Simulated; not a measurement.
# How phonons limit the conductivity of MoP

MoP (space group P6̄m2, No. 187), a = 3.241 Å and c = 3.194 Å. Computed with PBE: phonons by linear response on 6 × 6 × 6 wavevectors and couplings interpolated to a 36 × 36 × 32 mesh, at the computed lattice constants.

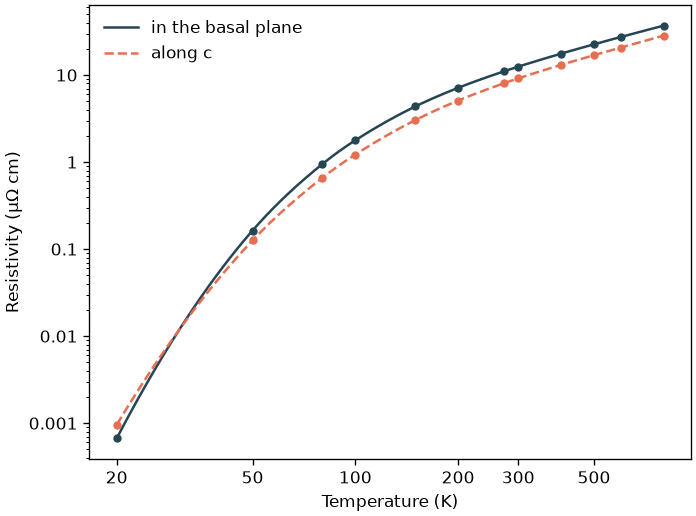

At 300 K scattering by phonons gives 12.5 μΩ cm in the basal plane and 9.15 μΩ cm along c. Above room temperature the resistivity in the basal plane rises as T to the power 1.11, almost in proportion to T. Between 20 and 50 K the resistivity rises as T to the power 6.0: fewer phonons are excited, and those that are scatter electrons through small angles. Impurities, defects and surfaces, which add to the resistivity of a real sample, are left out.

The run (DFPT phonons and electron-phonon coupling, PBE, MoP, 2 atoms, k-mesh 18×18×18, cutoff 420 eV, q-mesh 6×6×6, dense mesh 36×36×32) took 3.7 min on 1 × NVIDIA GB200 (shared by up to 2 runs) with 16 threads of Arm Neoverse V2, shared host.
